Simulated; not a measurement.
## Magnetic state of Mn2SnS4 from several starts

Wanted: the moments of Mn2SnS4 and the energy of each order that was tried.

Method: LDA with U = 4 eV on Mn d; plane-wave spin-polarised DFT, collinear, default PAW files, self-consistent single point.

**1. Starting point**

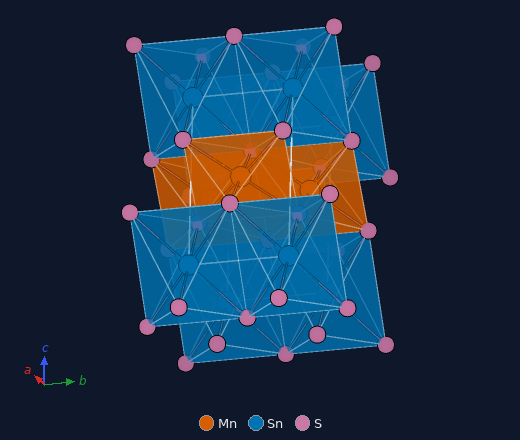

The starting structure, seen from a free direction (manganese orange, tin blue, sulfur pink). Some periodic images of atoms are drawn too.

Coordinates:

```cif
data_structure
_symmetry_space_group_name_H-M 'P 1'
_symmetry_Int_Tables_number 1
_cell_length_a 6.1906
_cell_length_b 3.6337
_cell_length_c 6.7935
_cell_angle_alpha 90.000
_cell_angle_beta 106.688
_cell_angle_gamma 90.000
_cell_volume 146.38
loop_
_atom_site_label
_atom_site_type_symbol
_atom_site_fract_x
_atom_site_fract_y
_atom_site_fract_z
_atom_site_occupancy
Mn1 Mn 0.50000 0.00000 0.50000 1
Mn2 Mn 0.00000 0.50000 0.50000 1
Sn3 Sn 0.00000 0.00000 0.00000 1
S4 S 0.22512 0.00000 0.69869 1
S5 S 0.25811 0.50000 0.28452 1
S6 S 0.77488 0.00000 0.30131 1
S7 S 0.74189 0.50000 0.71548 1
```

**2. Order 1, typed as ferro ++**

The density is converged from the given moments; the state reached depends on that start.

All moments start parallel, the simplest order.

The input, input.yaml:

```yaml
crystal:
  lattice:
    - [6.190609, 0.0, 0.0]
    - [0.0, 3.633654, 0.0]
    - [-1.950851, 0.0, 6.507401]
  atoms:
    - { symbol: Mn, position: [0.5, 0.0, 0.5], spin: 4.5 }
    - { symbol: Mn, position: [0.0, 0.5, 0.5], spin: 4.5 }
    - { symbol: Sn, position: [0.0, 0.0, 0.0] }
    - { symbol: S, position: [0.225117, 0.0, 0.698687] }
    - { symbol: S, position: [0.258111, 0.5, 0.284522] }
    - { symbol: S, position: [0.774883, 0.0, 0.301313] }
    - { symbol: S, position: [0.741889, 0.5, 0.715478] }
magnetization:
  spin_polarized: true
kpoints:
  mp_grid: { grid: [4, 6, 4] }
hamiltonian:
  xc: lda
  hubbard:
    sites: [{ species: Mn, l: d, u_eff: 4.0 }]
    projectors: ortho-atomic
scf:
  occupations: { method: fermi_dirac, width: 0.1 }
checkpoint:
  write: ground.run
  compress: false
  write_wavefunctions: false
  write_every: 100000
```

The run is started by

```sh
$ dft run input.yaml --threads 4 --pin off --max-ram 8192MiB --backend cpu --events-out ev --progress --plain --runs-dir out
```

Numbers of over 12 decimals in the logs are rounded to 6 here.

The program printed:

```text
Engine: dft, aarch64-unknown-linux-gnu
Pseudopotentials: kind: paw
Pseudopotential: Mn, paw, valence charge 15, recommended cutoff 420 eV (normal), Mn.paw
Pseudopotential: Sn, paw, valence charge 14, recommended cutoff 420 eV (normal), Sn.paw
Pseudopotential: S, paw, valence charge 6, recommended cutoff 420 eV (normal), S.paw
Functional definition: SPW92
  exchange = slater_x
  correlation = pw_c
Crystal: 7 atoms, lattice volume = 146.381 Å³
Basis set: ecut = 420 eV, 2831 PW (Γ)
Bands: 47, of which v1, the nominal top of the filled ones, is band 34 counted from 1 (33 counted from 0)
Symmetry: 4 space group operations
Space group: P2/m (ITA 10), of the structure as read, at distance tolerance 5.3e-5 Å
Magnetic group: BNS 10.42 (UNI 49), of the structure as read, at distance tolerance 5.3e-5 Å
k-points: 40 of 96
Non-local potential: Mn, projectors of the file, l = 0: 3, l = 1: 2, l = 2: 3, l = 3: 1
Non-local potential: Sn, projectors of the file, l = 0: 2, l = 1: 2, l = 2: 2, l = 3: 2
Non-local potential: S, projectors of the file, l = 0: 2, l = 1: 2, l = 2: 2
PAW form: soft (Blöchl's): semilocal exchange-correlation on the pseudo side does not see the compensation charge
PAW frozen core: Mn, regenerated for the run's functional, and the local potential with it (the file was generated under x = pbe(κ = 0.804, μ = 0.219515), c = pbe(β = 0.066725))
PAW frozen core: Sn, regenerated for the run's functional, and the local potential with it (the file was generated under x = pbe(κ = 0.804, μ = 0.219515), c = pbe(β = 0.066725))
PAW frozen core: S, regenerated for the run's functional, and the local potential with it (the file was generated under x = pbe(κ = 0.804, μ = 0.219515), c = pbe(β = 0.066725))
PAW one-centre angular grid: Mn, 590 points (default); XC on 64 Gauss nodes
PAW one-centre angular grid: Sn, 590 points (default); XC on 64 Gauss nodes
PAW one-centre angular grid: S, 110 points (default); XC on 64 Gauss nodes
Initial density: superposition of atomic densities (chi_scale 0.1, normalization cell, long waves kept (reshape's long-wave potential 0.21 eV rms))
Starting moments: Σ|m| = 9 μB on 2 of 7 sites
Initial wavefunctions: pseudopotential atomic-orbital guess
Functional: x = slater, c = lda
SCF iter   1: F=—  HF=-17046.525906 eV  |F-HF|=—  |Δ(HF+E_count)|=         —  Δρ=1.35e-1 (↑5.12e-2 ↓1.35e-1)  dr2=8.36e1  dr2_m=2.67e0  M=6.442 μB ∫|m|=6.618 μB  β_m=0.30  ethr=3.10e-3  ⟨swp⟩=7.3  Hψ=15299  notcnv=0  defer=58
preconditioner: auto → Kerker (q_TF=auto, 2.401 Å⁻¹)  [metal: Δε(μ)=0.006 eV  Ē_g=11.541 eV  σ=0.100 eV  W_gap=0.01  n_scr=34 (ndim 8)  ℏωp=22.1 eV  f_vac=0.056  D(μ)=9.66/eV (n_scr^D=92)]
spin=Collinear: Kerker preconditioning applied to the charge; magnetization (m = ρ↑ − ρ↓) channel mixes plain (no charge-response kernel on spin).
SCF iter   2: F=—  HF=-17040.837542 eV  |F-HF|=—  |Δ(HF+E_count)|=    5.69e0  Δρ=2.59e-2 (↑2.48e-2 ↓2.59e-2)  dr2=6.91e0  dr2_m=2.50e-1  M=8.403 μB ∫|m|=8.913 μB  β_m=1.00  ethr=3.10e-3  ⟨swp⟩=4.0  Hψ=9567  notcnv=0  defer=197
SCF iter   3: F=—  HF=-17040.315760 eV  |F-HF|=—  |Δ(HF+E_count)|=   5.22e-1  Δρ=1.38e-2 (↑1.31e-2 ↓1.38e-2)  dr2=4.48e0  dr2_m=1.40e-2  M=8.350 μB ∫|m|=9.094 μB  β_m=1.00  ethr=3.10e-3  ⟨swp⟩=2.6  Hψ=6935  notcnv=0  defer=257
SCF iter   4: F=—  HF=-17039.663119 eV  |F-HF|=—  |Δ(HF+E_count)|=   6.53e-1  Δρ=1.18e-2 (↑1.18e-2 ↓5.30e-3)  dr2=6.38e-1  dr2_m=2.18e-2  M=8.189 μB ∫|m|=9.268 μB  β_m=0.30  ethr=3.10e-3  ⟨swp⟩=3.2  Hψ=8093  notcnv=0  defer=264
Mixer restart at iter 4: flushing history
spin-set hold released at iteration 4 (site moments contracting): the magnetisation degrees of freedom join the quasi-Newton model from the next iteration; the mixer history was flushed
SCF iter   5: F=—  HF=-17039.599727 eV  |F-HF|=—  |Δ(HF+E_count)|=   6.34e-2  Δρ=4.73e-3 (↑4.73e-3 ↓3.49e-3)  dr2=2.05e-1  dr2_m=7.06e-3  M=8.158 μB ∫|m|=9.335 μB  β_m=0.42  ethr=9.39e-4  ⟨swp⟩=2.7  Hψ=5810  notcnv=0  defer=229
SCF iter   6: F=—  HF=-17039.628904 eV  |F-HF|=—  |Δ(HF+E_count)|=   2.92e-2  Δρ=2.61e-3 (↑2.61e-3 ↓2.61e-3)  dr2=1.16e-1  dr2_m=2.02e-3  M=8.156 μB ∫|m|=9.378 μB  β_m=0.56  ethr=3.01e-4  ⟨swp⟩=2.0  Hψ=4366  notcnv=0  defer=220
SCF iter   7: F=—  HF=-17039.625741 eV  |F-HF|=—  |Δ(HF+E_count)|=   3.16e-3  Δρ=1.88e-3 (↑1.88e-3 ↓1.05e-3)  dr2=4.20e-2  dr2_m=7.09e-4  M=8.146 μB ∫|m|=9.423 μB  β_m=0.59  ethr=1.70e-4  ⟨swp⟩=1.7  Hψ=4158  notcnv=0  defer=220
SCF iter   8: F=—  HF=-17039.621295 eV  |F-HF|=—  |Δ(HF+E_count)|=   4.45e-3  Δρ=1.20e-3 (↑1.20e-3 ↓8.34e-4)  dr2=2.27e-2  dr2_m=1.19e-4  M=8.148 μB ∫|m|=9.434 μB  β_m=0.73  ethr=6.17e-5  ⟨swp⟩=2.0  Hψ=4698  notcnv=0  defer=220
SCF iter   9: F=—  HF=-17039.618259 eV  |F-HF|=—  |Δ(HF+E_count)|=   3.04e-3  Δρ=3.40e-4 (↑3.40e-4 ↓3.36e-4)  dr2=1.85e-3  dr2_m=4.00e-5  M=8.142 μB ∫|m|=9.444 μB  β_m=0.84  ethr=3.34e-5  ⟨swp⟩=2.0  Hψ=4652  notcnv=0  defer=218
SCF iter  10: F=—  HF=-17039.618346 eV  |F-HF|=—  |Δ(HF+E_count)|=   8.74e-5  Δρ=3.03e-4 (↑3.03e-4 ↓2.23e-4)  dr2=7.08e-4  dr2_m=1.10e-5  M=8.142 μB ∫|m|=9.445 μB  β_m=0.92  ethr=2.73e-6  ⟨swp⟩=2.1  Hψ=4334  notcnv=0  defer=218
SCF iter  11: F=—  HF=-17039.618330 eV  |F-HF|=—  |Δ(HF+E_count)|=   1.58e-5  Δρ=1.54e-4 (↑1.54e-4 ↓6.82e-5)  dr2=8.44e-5  dr2_m=4.26e-6  M=8.145 μB ∫|m|=9.444 μB  β_m=0.96  ethr=1.04e-6  ⟨swp⟩=2.2  Hψ=5079  notcnv=0  defer=218
SCF iter  12: F=—  HF=-17039.618338 eV  |F-HF|=—  |Δ(HF+E_count)|=   8.05e-6  Δρ=8.20e-5 (↑8.20e-5 ↓4.83e-5)  dr2=2.76e-5  dr2_m=5.08e-7  M=8.145 μB ∫|m|=9.444 μB  β_m=0.98  ethr=1.24e-7  ⟨swp⟩=2.0  Hψ=4696  notcnv=0  defer=218
SCF iter  13: F=—  HF=-17039.618336 eV  |F-HF|=—  |Δ(HF+E_count)|=   2.61e-6  Δρ=2.88e-5 (↑2.88e-5 ↓9.26e-6)  dr2=2.00e-6  dr2_m=1.71e-7  M=8.145 μB ∫|m|=9.444 μB  β_m=0.99  ethr=4.05e-8  ⟨swp⟩=2.1  Hψ=6011  notcnv=0  defer=218
SCF iter  14: F=—  HF=-17039.618336 eV  |F-HF|=—  |Δ(HF+E_count)|=   1.45e-7  Δρ=5.72e-6 (↑5.72e-6 ↓3.74e-6)  dr2=1.73e-7  dr2_m=5.25e-9  M=8.145 μB ∫|m|=9.444 μB  β_m=1.00  ethr=2.95e-9  ⟨swp⟩=2.0  Hψ=5109  notcnv=0  defer=218
SCF iter  15: F=-17039.618336 eV  HF=-17039.618336 eV  |F-HF|=1.03e-8  |Δ(HF+E_count)|=   4.67e-9  Δρ=1.54e-6 (↑1.54e-6 ↓1.45e-6)  dr2=2.15e-8  dr2_m=1.54e-10  M=8.145 μB ∫|m|=9.444 μB  ethr=1.47e-10  ⟨swp⟩=2.3  Hψ=6843  notcnv=0
SCF 1 converged in 15 iterations: F = -17039.618336 eV  dr2 = 2.15e-8
  greatest PAW one-centre occupation: 1.004 electrons in one spin orbital (limit 2), on the Mn atom at site 0 (counted from 0), in its partial waves of l = 1
SCF converged after 15 iterations
Magnetization: 8.1452 μB (38.0726 up, 29.9274 down)
Absolute magnetization: 9.4263 μB (∫|ρ↑−ρ↓|, with the PAW one-centre terms)
Spin contamination: 0.7391 ħ² per cell (⟨S²⟩ above its minimum at these occupations)
Per-site moments (μB) at R_I (Å): [(4.156937, 1.013514), (3.889604, 1.009116), (-0.00963105, 1.149881), (-0.170015, 1.009116), (-0.086096, 1.013728), (-0.170015, 1.009116), (-0.086096, 1.013728)]
Free energy (F): -17039.618336 eV
Harris-Foulkes:  -17039.618336 eV  (|F-HF|=1.03e-8)
Internal energy: -17039.534860 eV  (E = F + TS)
E sigma→0 (E₀):  -17039.576598 eV
Entropy (-TS):   -0.083475 eV (-11.925 meV/atom)
Fermi energy:    7.547797 eV
--- Per-component energies (eV) ---
  E_band       = -815.834075
  E_kinetic    = 1212.023746
  E_local      = -7558.699588  (includes V_loc(G=0)·N_el)
  E_nonlocal   = 596.626224
  E_hartree    = 3332.504772
  E_xc         = -985.377572
  E_vxc        = -734.098859  (∫ρ·V_xc dr)
  E_hubbard    = 2.450524  (on-site DFT+U / exact-exchange correction)
  E_vhub       = -16.600094  (the Hubbard potential's part of the band-sum identity)
  E_paw        = -8759.851216  (= ΣΔE_a)
  E_vpaw       = -980.089759  (= ΣTr[D̂ρ^β])
  E_aug_tail   = -0.000015  (compensation charges beyond the density's cutoff)
  E_ewald      = -4881.017329
  E_core_change = 1.805594  (= ΣΔE_core)
  E_smearing   = -0.083475  (= −TS)
  E_closure    = 0.000000  (closes the sum)
  Σ components = -17039.618336   (vs F -17039.618336, Δ=0.00e0)
Occupation matrices written to <dir>
```

Elapsed: 11 s, on 4 threads of Arm Neoverse V2, shared host; peak memory 0.83 GiB.

The column dr2 measures how far the density is from self-consistency, as an energy; F and HF (Harris–Foulkes) agree once it is small.

Site moment by atom:

```tsv
atom	site moment (μB)
Mn1	4.16
Mn2	3.89
Sn3	-0.01
S4	-0.17
S5	-0.09
S6	-0.17
S7	-0.09
```

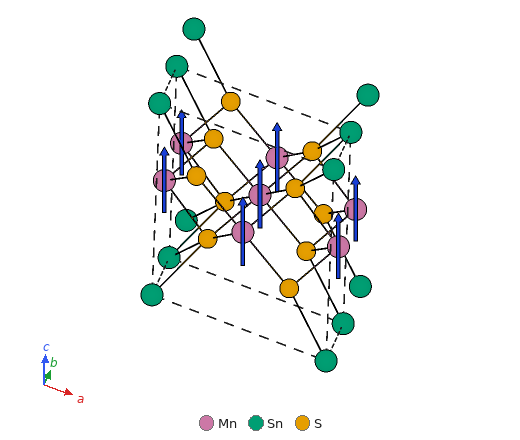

Site moment as arrows, the longest 4.16 μB. Up and down stand for the sign. Arrows give size and sign along the axis of quantisation, drawn up and down the page. 1×2×1 cells are drawn. Some periodic images of atoms are drawn too.

The run ends ferromagnetic, with moments up to 4.16 μB.

**3. Start 2: antiferro +−**

Opposed moments come next; the k mesh has the same density, so that energies compare.

To compare like with like, the orbital state of the lowest run so far is carried over.

The input, input.yaml:

```yaml
crystal:
  lattice:
    - [6.190609, 0.0, 0.0]
    - [0.0, 3.633654, 0.0]
    - [-1.950851, 0.0, 6.507401]
  atoms:
    - { symbol: Mn, position: [0.5, 0.0, 0.5], spin: 4.5 }
    - { symbol: Mn, position: [0.0, 0.5, 0.5], spin: -4.5 }
    - { symbol: Sn, position: [0.0, 0.0, 0.0] }
    - { symbol: S, position: [0.225117, 0.0, 0.698687] }
    - { symbol: S, position: [0.258111, 0.5, 0.284522] }
    - { symbol: S, position: [0.774883, 0.0, 0.301313] }
    - { symbol: S, position: [0.741889, 0.5, 0.715478] }
magnetization:
  spin_polarized: true
kpoints:
  mp_grid: { grid: [4, 6, 4] }
hamiltonian:
  xc: lda
  hubbard:
    occupation_matrices:
      a0_more:
        matrix:
          - [0.9933, 0.0009, 0.0, 0.0014, 0.0]
          - [0.0009, 0.9647, 0.0, -0.0222, 0.0]
          - [0.0, 0.0, 0.9773, 0.0, 0.0148]
          - [0.0014, -0.0222, 0.0, 0.9759, 0.0]
          - [0.0, 0.0, 0.0148, 0.0, 0.9819]
      a0_less:
        matrix:
          - [0.0394, -0.0028, 0.0, -0.0058, 0.0]
          - [-0.0028, 0.1342, 0.0, 0.0702, 0.0]
          - [0.0, 0.0, 0.1166, 0.0, -0.058]
          - [-0.0058, 0.0702, 0.0, 0.0963, 0.0]
          - [0.0, 0.0, -0.058, 0.0, 0.0844]
      a1_more:
        matrix:
          - [0.9923, -0.0039, 0.0, -0.0026, 0.0]
          - [-0.0039, 0.9361, 0.0, -0.0415, 0.0]
          - [0.0, 0.0, 0.9175, 0.0, 0.0551]
          - [-0.0026, -0.0415, 0.0, 0.9634, 0.0]
          - [0.0, 0.0, 0.0551, 0.0, 0.9529]
      a1_less:
        matrix:
          - [0.0488, 0.0082, 0.0, 0.0054, 0.0]
          - [0.0082, 0.1656, 0.0, 0.0869, 0.0]
          - [0.0, 0.0, 0.1759, 0.0, -0.0914]
          - [0.0054, 0.0869, 0.0, 0.1109, 0.0]
          - [0.0, 0.0, -0.0914, 0.0, 0.1233]
    sites:
      - { site: 0, l: d, u_eff: 4.0, starting_ns: [{ spin: up, occupation_matrix: a0_more }, { spin: down, occupation_matrix: a0_less }] }
      - { site: 1, l: d, u_eff: 4.0, starting_ns: [{ spin: up, occupation_matrix: a1_less }, { spin: down, occupation_matrix: a1_more }] }
    projectors: ortho-atomic
scf:
  occupations: { method: fermi_dirac, width: 0.1 }
  lower_state_search: "off"
checkpoint:
  write: ground.run
  compress: false
  write_wavefunctions: false
  write_every: 100000
```

The program printed:

```text
[...]
Crystal: 7 atoms, lattice volume = 146.381 Å³
Basis set: ecut = 420 eV, 2831 PW (Γ)
Bands: 47, of which v1, the nominal top of the filled ones, is band 34 counted from 1 (33 counted from 0)
Symmetry: 4 space group operations
[...]
k-points: 40 of 96
[...]
Starting moments: Σ|m| = 9 μB on 2 of 7 sites
Starting magnetic order: compensated ferrimagnet; no operation exchanges its spin sublattices
[...]
SCF iter   1: F=—  HF=-17047.544741 eV  |F-HF|=—  |Δ(HF+E_count)|=         —  Δρ=1.13e-1 (↑1.13e-1 ↓1.09e-1)  dr2=9.47e1  dr2_m=3.49e0  M=0.490 μB ∫|m|=6.297 μB  β_m=0.30  ethr=3.10e-3  ⟨swp⟩=6.7  Hψ=15262  notcnv=0  defer=99
[...]
SCF iter  16: F=-17039.454014 eV  HF=-17039.454014 eV  |F-HF|=9.79e-10  |Δ(HF+E_count)|=   5.96e-9  Δρ=5.76e-7 (↑5.76e-7 ↓5.38e-7)  dr2=2.32e-9  dr2_m=8.43e-11  M=0.773 μB ∫|m|=9.280 μB  ethr=7.42e-11  ⟨swp⟩=1.0  Hψ=8960  notcnv=0
SCF 1 converged in 16 iterations: F = -17039.454014 eV  dr2 = 2.32e-9
[...]
SCF converged after 16 iterations
an eigenvalue changed by more than its tolerance at an iteration that met the thresholds in force, so the SCF went on 1 time: the last check found none over its tolerance
Magnetization: 0.7731 μB (34.3865 up, 33.6135 down)
Absolute magnetization: 9.2686 μB (∫|ρ↑−ρ↓|, with the PAW one-centre terms)
[...]
Per-site moments (μB) at R_I (Å): [(4.154095, 1.013514), (-3.856217, 1.009116), (-0.013219, 1.149881), (0.114757, 1.009116), (0.039115, 1.013728), (0.114757, 1.009116), (0.039115, 1.013728)]
Free energy (F): -17039.454014 eV
[...]
Internal energy: -17039.349778 eV  (E = F + TS)
E sigma→0 (E₀):  -17039.401896 eV
Entropy (-TS):   -0.104236 eV (-14.891 meV/atom)
Fermi energy:    7.509049 eV
[...]
--- Specified on-site occupations, and those of the state reported ---
  electrons in the specified blocks: 10.7507 specified, 10.7554 found
  site 1 (l=d) ↑: largest change of an orbital's occupation 0.0146; electrons 0.6245 specified, 0.6356 found; spectral distance 0.0164
  site 1 (l=d) ↓: largest change of an orbital's occupation 0.0102; electrons 4.7622 specified, 4.7521 found; spectral distance 0.0103
[...]
Occupation matrices written to <dir>
```

The job ended after 13 s (4 threads; peak memory 0.83 GiB; 51 s of CPU time).

Site moment by atom:

```tsv
atom	site moment (μB)
Mn1	4.15
Mn2	-3.86
Sn3	-0.01
S4	0.11
S5	0.04
S6	0.11
S7	0.04
```

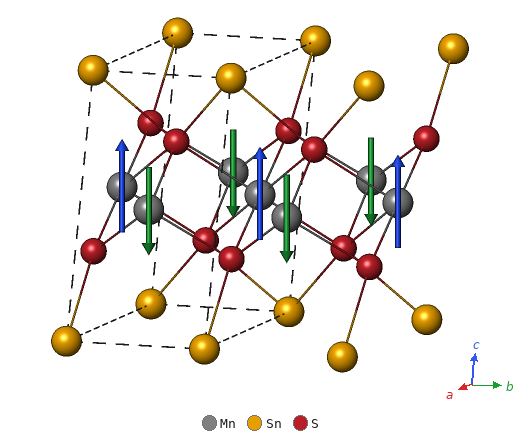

Site moment as arrows, the longest 4.15 μB. Up and down stand for the sign. Arrows give size and sign along the axis of quantisation, drawn up and down the page. The two directions have two colours. 1×2×1 cells are drawn. Some periodic images of atoms are drawn too.

The run ends ferrimagnetic, with moments up to 4.15 μB, 23.5 meV an atom above the first run in free energy.

**4. Order 3, typed as antiferro q=(1/2,0,0) +−+−**

Wavevectors q are in fractions of the reciprocal vectors of the first cell as typed.

To compare like with like, the orbital state of the lowest run so far is carried over.

This order needs a doubled cell of 14 atoms.

Changes to input.yaml since step 3:

```diff
@@ -2,3 +2,3 @@
   lattice:
-    - [6.190609, 0.0, 0.0]
+    - [12.381218, 0.0, 0.0]
     - [0.0, 3.633654, 0.0]
@@ -6,9 +6,16 @@
   atoms:
-    - { symbol: Mn, position: [0.5, 0.0, 0.5], spin: 4.5 }
-    - { symbol: Mn, position: [0.0, 0.5, 0.5], spin: -4.5 }
+    - { symbol: Mn, position: [0.25, 0.0, 0.5], spin: 4.5 }
+    - { symbol: Mn, position: [0.75, 0.0, 0.5], spin: -4.5 }
+    - { symbol: Mn, position: [0.0, 0.5, 0.5], spin: 4.5 }
+    - { symbol: Mn, position: [0.5, 0.5, 0.5], spin: -4.5 }
     - { symbol: Sn, position: [0.0, 0.0, 0.0] }
-    - { symbol: S, position: [0.225117, 0.0, 0.698687] }
-    - { symbol: S, position: [0.258111, 0.5, 0.284522] }
-    - { symbol: S, position: [0.774883, 0.0, 0.301313] }
-    - { symbol: S, position: [0.741889, 0.5, 0.715478] }
+    - { symbol: Sn, position: [0.5, 0.0, 0.0] }
+    - { symbol: S, position: [0.1125585, 0.0, 0.698687] }
+    - { symbol: S, position: [0.6125585, 0.0, 0.698687] }
+    - { symbol: S, position: [0.1290555, 0.5, 0.284522] }
+    - { symbol: S, position: [0.6290555, 0.5, 0.284522] }
+    - { symbol: S, position: [0.3874415, 0.0, 0.301313] }
+    - { symbol: S, position: [0.8874415, 0.0, 0.301313] }
+    - { symbol: S, position: [0.3709445, 0.5, 0.715478] }
+    - { symbol: S, position: [0.8709445, 0.5, 0.715478] }
 magnetization:
@@ -16,3 +23,3 @@
 kpoints:
-  mp_grid: { grid: [4, 6, 4] }
+  mp_grid: { grid: [2, 6, 4] }
 hamiltonian:
@@ -51,3 +58,5 @@
       - { site: 0, l: d, u_eff: 4.0, starting_ns: [{ spin: up, occupation_matrix: a0_more }, { spin: down, occupation_matrix: a0_less }] }
-      - { site: 1, l: d, u_eff: 4.0, starting_ns: [{ spin: up, occupation_matrix: a1_less }, { spin: down, occupation_matrix: a1_more }] }
+      - { site: 1, l: d, u_eff: 4.0, starting_ns: [{ spin: up, occupation_matrix: a0_less }, { spin: down, occupation_matrix: a0_more }] }
+      - { site: 2, l: d, u_eff: 4.0, starting_ns: [{ spin: up, occupation_matrix: a1_more }, { spin: down, occupation_matrix: a1_less }] }
+      - { site: 3, l: d, u_eff: 4.0, starting_ns: [{ spin: up, occupation_matrix: a1_less }, { spin: down, occupation_matrix: a1_more }] }
     projectors: ortho-atomic
```

The program printed:

```text
[...]
Crystal: 14 atoms, lattice volume = 292.762 Å³
Basis set: ecut = 420 eV, 5689 PW (Γ)
Bands: 93, of which v1, the nominal top of the filled ones, is band 68 counted from 1 (67 counted from 0)
Symmetry: 2 space group operations
[...]
k-points: 24 of 48 (time reversal used)
[...]
Starting moments: Σ|m| = 18 μB on 4 of 14 sites
[...]
Free energy (F): -34078.917895 eV
[...]
Internal energy: -34078.677818 eV  (E = F + TS)
E sigma→0 (E₀):  -34078.797857 eV
Entropy (-TS):   -0.240077 eV (-17.148 meV/atom)
Fermi energy:    7.559612 eV
[...]
--- Specified on-site occupations, and those of the state reported ---
  electrons in the specified blocks: 21.5014 specified, 21.4960 found
[...]
Occupation matrices written to <dir>
[key lines of the parts left out:]
SCF converged after 16 iterations
Magnetization: 0.0000 μB (68.0000 up, 68.0000 down)
```

The job ended after 23 s (4 threads; peak memory 1.4 GiB; 90 s of CPU time).

Site moment by atom:

```tsv
atom	site moment (μB)
Mn1	4.15
Mn2	-4.15
Mn3	3.88
Mn4	-3.88
Sn5	0.00
Sn6	0.00
S7	-0.14
S8	0.14
S9	-0.06
S10	0.06
S11	0.12
S12	-0.12
S13	0.05
S14	-0.05
```

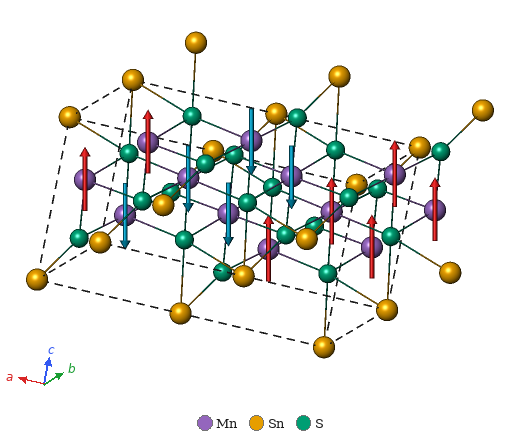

Site moment as arrows, the longest 4.15 μB. Up and down stand for the sign. Arrows give size and sign along the axis of quantisation, drawn up and down the page. The two directions have two colours. 1×2×1 cells are drawn. Some periodic images of atoms are drawn too.

The run ends antiferromagnetic, with moments up to 4.15 μB, 22.8 meV an atom above the first run in free energy.

(Part 1 of 2 ends here.)

[Logs and program files are shortened in this print: banners, set-up blocks, solver, clock and traceback lines can be left out without a mark of their own.]

[Logs are printed without paths, hosts, clocks, repeated set-up lines and the standing remarks that a program may print on its own settings, such as how far it seeks lower states.]

[Hosts, paths, dates, database ids (printed as entryN), source tags and the programs' standing remarks are cut or masked in the printed files.]

[Where a cell is said to come from a database of computed structures, the database is the Materials Project.]
